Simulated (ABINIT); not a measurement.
SnSb: positron calculation (part 1 of 2)

System: SnSb (Fm-3m, 2 atoms in the cell).
Method: Kohn-Sham DFT of a periodic cell, PBE, JTH PAW PBE v2.0, no spin polarisation (ABINIT 10.8.3).

The structure derives from an entry of the Crystallography Open Database.

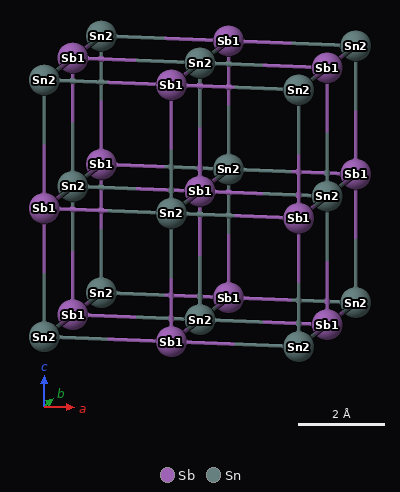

**Figure 1.** The structure (ball-and-stick view of the cell 4 times as large as that of the calculation, set on its symmetry axes, seen slightly off an axis; atoms are numbered from 1 in the order of the input).

Key numbers:

```csv
quantity,value
outcome,converged
space group (tolerance 0.01 Å),Fm-3m (225)
electrons treated,29
free energy,−4145.0180 eV
positron lifetime (one of the program's estimates),213.2 ps
Fermi energy of the self-consistent step,6.218 eV
gap on the k-point mesh,none (metallic)
pressure,1.12 GPa
largest force (length of the vector),under 0.001 eV/Å
hardware,"1 thread of Arm Neoverse V1, 24 GiB of memory available, shared host"
wall time,16 s
peak memory,0.1 GiB
```

Points of doubt noted for this run: cutoff too low for stress; PAW basis incomplete for positron.

Input file:
```
ndtset 2

pp_dirpath "./"
pseudos "Sb.GGA_PBE-JTH.xml, Sn.GGA_PBE-JTH.xml"

acell 4.3345645687 4.3345645687 4.3345645687 Angstrom
rprim
     0.0000000000     0.7071067812     0.7071067812
     0.7071067812     0.0000000000     0.7071067812
     0.7071067812     0.7071067812     0.0000000000
ntypat 2
znucl 51 50
natom 2
typat 1 2
xred
            1/2            1/2            1/2
            0.0            0.0            0.0

ecut 16.0
pawecutdg 32.0

ixc 11

nstep 80

iomode 3
prteig 0
prtebands 0
prtwf 0

kptopt1 1
ngkpt1 6 6 6
nshiftk1 1
shiftk1 0.0 0.0 0.0
nband1 19
occopt1 3
tsmear1 0.05 eV
tolvrs1 1.0e-10
prtden1 1

positron2 1
ixcpositron2 11
getden2 1
kptopt2 0
nkpt2 1
kpt2 0.0 0.0 0.0
nband2 1
occopt2 2
occ2 1.0
posocc2 1.0
toldfe2 1.0e-7
nline2 10
nnsclo2 2
optforces2 0
optstress2 0
prtden2 0
```

Launch command:
```bash
abinit run.abi > log 2>&1
```

The program's output:
```
.Version 10.8.3 of ABINIT
 DATASET    1 : space group Fm -3 m (#225); Bravais cF (face-center cubic)
================================================================================
 Values of the parameters that define the memory need for DATASET  1.
     intxc =       0    ionmov =       0      iscf =      17    lmnmax =      18
     lnmax =       6     mgfft =      30  mpssoang =       3    mqgrid =    3001
     natom =       2  nloc_mem =       2    nspden =       1   nspinor =       1
    nsppol =       1      nsym =      48    n1xccc =       1    ntypat =       2
    occopt =       3   xclevel =       2
       mpw =        1203          nfft =       27000          nkpt =          16
 PAW method is used; the additional fine FFT grid is defined by:
   mgfftf=        45    nfftf =     91125
================================================================================
================================================================================

 DATASET    2 : space group Fm -3 m (#225); Bravais cF (face-center cubic)
================================================================================
 Values of the parameters that define the memory need for DATASET  2.
     intxc =       0    ionmov =       0      iscf =      17    lmnmax =      18
     lnmax =       6     mgfft =      30  mpssoang =       3    mqgrid =    3001
     natom =       2  nloc_mem =       2    nspden =       1   nspinor =       1
    nsppol =       1      nsym =      48    n1xccc =       1    ntypat =       2
    occopt =       2   xclevel =       2
       mpw =         622          nfft =       27000          nkpt =           1
 PAW method is used; the additional fine FFT grid is defined by:
   mgfftf=        45    nfftf =     91125
================================================================================
================================================================================

--------------------------------------------------------------------------------
------------- Echo of variables that govern the present computation ------------
--------------------------------------------------------------------------------
 -outvars: echo values of preprocessed input variables --------
            acell      8.1911399099E+00  8.1911399099E+00  8.1911399099E+00 Bohr
              amu      1.21753000E+02  1.18710000E+02
             ecut      1.60000000E+01 Hartree
           getden1          0
           getden2          1
              ixc          11
      ixcpositron1          1
      ixcpositron2         11
           jdtset        1    2
           kptopt1          1
           kptopt2          0
         kptrlatt        6    0    0      0    6    0      0    0    6
          kptrlen1     4.91468395E+01
          kptrlen2     3.00000000E+01
            natom           2
            nband1         19
            nband2          1
           ndtset           2
            ngfft          30      30      30
          ngfftdg          45      45      45
             nkpt1         16
             nkpt2          1
            nline1          4
            nline2         10
           nnsclo1          0
           nnsclo2          2
            nstep          80
             nsym          48
           ntypat           2
           occopt1          3
           occopt2          2
        optforces1          2
        optforces2          0
        optstress1          1
        optstress2          0
        pawecutdg      3.20000000E+01 Hartree
         positron1          0
         positron2          1
           prtden1          1
           prtden2          0
        prtebands           0
           prteig           0
            prtwf           0
            rprim      0.0000000000E+00  7.0710678120E-01  7.0710678120E-01
                       7.0710678120E-01  0.0000000000E+00  7.0710678120E-01
                       7.0710678120E-01  7.0710678120E-01  0.0000000000E+00
           shiftk1     0.00000000E+00  0.00000000E+00  0.00000000E+00
           shiftk2     5.00000000E-01  5.00000000E-01  5.00000000E-01
          spgroup         225
           toldfe1     0.00000000E+00 Hartree
           toldfe2     1.00000000E-07 Hartree
           tolvrs1     1.00000000E-10
           tolvrs2     0.00000000E+00
           tsmear1     1.83746611E-03 Hartree
           tsmear2     1.00000000E-02 Hartree
            typat      1  2
           useylm           1
           xangst      3.0650000001E+00  3.0650000001E+00  3.0650000001E+00
                       0.0000000000E+00  0.0000000000E+00  0.0000000000E+00
            xcart      5.7920105761E+00  5.7920105761E+00  5.7920105761E+00
                       0.0000000000E+00  0.0000000000E+00  0.0000000000E+00
             xred      5.0000000000E-01  5.0000000000E-01  5.0000000000E-01
                       0.0000000000E+00  0.0000000000E+00  0.0000000000E+00
            znucl       51.00000   50.00000

================================================================================

 chkinp: Checking input parameters for consistency, jdtset=   1.

 chkinp: Checking input parameters for consistency, jdtset=   2.

================================================================================
== DATASET  1 ==================================================================

--- !DatasetInfo
iteration_state: {dtset: 1, }
dimensions: {natom: 2, nkpt: 16, mband: 19, nsppol: 1, nspinor: 1, nspden: 1, mpw: 1203, }
cutoff_energies: {ecut:  16.0, pawecutdg:  32.0, }
electrons: {nelect:   2.90000000E+01, charge:   0.00000000E+00, occopt:   3.00000000E+00, tsmear:   1.83746611E-03, }
meta: {optdriver: 0, ionmov: 0, optcell: 0, iscf: 17, paral_kgb: 0, }
...

 Exchange-correlation functional for the present dataset will be:
  GGA: Perdew-Burke-Ernzerhof functional - ixc=11
  J.P.Perdew, K.Burke, M.Ernzerhof, PRL 77, 3865 (1996)

 Real(R)+Recip(G) space primitive vectors, cartesian coordinates (Bohr,Bohr^-1):
 R(1)=  0.0000000  5.7920106  5.7920106  G(1)= -0.0863258  0.0863258  0.0863258
 R(2)=  5.7920106  0.0000000  5.7920106  G(2)=  0.0863258 -0.0863258  0.0863258
 R(3)=  5.7920106  5.7920106  0.0000000  G(3)=  0.0863258  0.0863258 -0.0863258
 Unit cell volume ucvol=  3.8861363E+02 bohr^3
 Angles (23,13,12)=  6.00000000E+01  6.00000000E+01  6.00000000E+01 degrees

 Coarse grid specifications (used for wave-functions):

 getcut: wavevector=  0.0000  0.0000  0.0000  ngfft=  30  30  30
         ecut(hartree)=     16.000   => boxcut(ratio)=   2.03626

 Fine grid specifications (used for densities):

 getcut: wavevector=  0.0000  0.0000  0.0000  ngfft=  45  45  45
         ecut(hartree)=     32.000   => boxcut(ratio)=   2.10945

--- Pseudopotential description ------------------------------------------------
- pspini: atom type   1  psp file is ./Sb.GGA_PBE-JTH.xml
 Pseudopotential format is: paw10
 basis_size (lnmax)=  6 (lmn_size= 18), orbitals=   0   0   1   1   2   2
 Spheres core radius: rc_sph= 2.40089151
 Shapefunction is BESSEL type: shapef(r,l)=aa(1,l)*jl(q(1,l)*r)+aa(2,l)*jl(q(2,l)*r)
 Radius for shape functions =  2.00542650
 Compensation charge density is not taken into account in XC energy/potential

- pspini: atom type   2  psp file is ./Sn.GGA_PBE-JTH.xml
 Pseudopotential format is: paw10
 basis_size (lnmax)=  6 (lmn_size= 18), orbitals=   0   0   1   1   2   2
 Spheres core radius: rc_sph= 2.51086398
 Shapefunction is BESSEL type: shapef(r,l)=aa(1,l)*jl(q(1,l)*r)+aa(2,l)*jl(q(2,l)*r)
 Radius for shape functions =  1.40702157
 Compensation charge density is not taken into account in XC energy/potential

   1.48786272E+03                                ecore*ucvol(ha*bohr**3)
--------------------------------------------------------------------------------

================================================================================

--- !BeginCycle
iteration_state: {dtset: 1, }
solver: {iscf: 17, nstep: 80, nline: 4, wfoptalg: 10, }
tolerances: {tolvrs: 1.00E-10, }
...

     iter   Etot(hartree)      deltaE(h)  residm     nres2
 ETOT  1  -150.29927407495    -1.503E+02 1.328E+01 2.805E+00
 ETOT  2  -152.34145167954    -2.042E+00 1.105E-01 1.734E+00
 ETOT  3  -152.32885701958     1.259E-02 1.401E-02 3.753E-01
 ETOT  4  -152.32691666960     1.940E-03 8.205E-02 5.622E-02
 ETOT  5  -152.32659133912     3.253E-04 6.875E-03 1.627E-03
 ETOT  6  -152.32660184721    -1.051E-05 1.677E-03 2.535E-04
 ETOT  7  -152.32660153548     3.117E-07 2.393E-03 3.312E-05
 ETOT  8  -152.32660200617    -4.707E-07 2.848E-04 2.440E-06
 ETOT  9  -152.32660199516     1.101E-08 3.837E-04 2.606E-07
 ETOT 10  -152.32660199637    -1.214E-09 4.286E-05 8.511E-09
 ETOT 11  -152.32660199640    -3.232E-11 5.642E-05 5.122E-10
 ETOT 12  -152.32660199640     6.821E-13 1.386E-05 1.333E-10
 ETOT 13  -152.32660199640    -1.251E-12 8.370E-06 1.912E-12

 At SCF step   13       nres2   =  1.91E-12 < tolvrs=  1.00E-10 =>converged.

 Cartesian components of stress tensor (hartree/bohr^3)
  sigma(1 1)= -3.81540762E-05  sigma(3 2)=  0.00000000E+00
  sigma(2 2)= -3.81540762E-05  sigma(3 1)=  0.00000000E+00
  sigma(3 3)= -3.81540762E-05  sigma(2 1)=  0.00000000E+00

--- !ResultsGS
iteration_state: {dtset: 1, }
comment   : Summary of ground state results
lattice_vectors:
- [  0.0000000,   5.7920106,   5.7920106, ]
- [  5.7920106,   0.0000000,   5.7920106, ]
- [  5.7920106,   5.7920106,   0.0000000, ]
lattice_lengths: [   8.19114,    8.19114,    8.19114, ]
lattice_angles: [ 60.000,  60.000,  60.000, ] # degrees, (23, 13, 12)
lattice_volume:   3.8861363E+02
convergence: {deltae: -1.251E-12, res2:  1.912E-12, residm:  8.370E-06, diffor: null, }
etotal    :  -1.52326602E+02
entropy   :   0.00000000E+00
fermie    :   2.28508576E-01
cartesian_stress_tensor: # hartree/bohr^3
- [ -3.81540762E-05,   0.00000000E+00,   0.00000000E+00, ]
- [  0.00000000E+00,  -3.81540762E-05,   0.00000000E+00, ]
- [  0.00000000E+00,   0.00000000E+00,  -3.81540762E-05, ]
pressure_GPa:   1.1225E+00
xred      :
- [  5.0000E-01,   5.0000E-01,   5.0000E-01, Sb]
- [  0.0000E+00,   0.0000E+00,   0.0000E+00, Sn]
cartesian_forces: # hartree/bohr
- [ -0.00000000E+00,  -0.00000000E+00,  -0.00000000E+00, ]
- [ -0.00000000E+00,  -0.00000000E+00,  -0.00000000E+00, ]
force_length_stats: {min:   0.00000000E+00, max:   0.00000000E+00, mean:   0.00000000E+00, }
...

 Integrated electronic density in atomic spheres:
 ------------------------------------------------
 Atom  Sphere_radius  Integrated_density
    1        2.40089         12.45229453
    2        2.51086         11.88008699

================================================================================
```
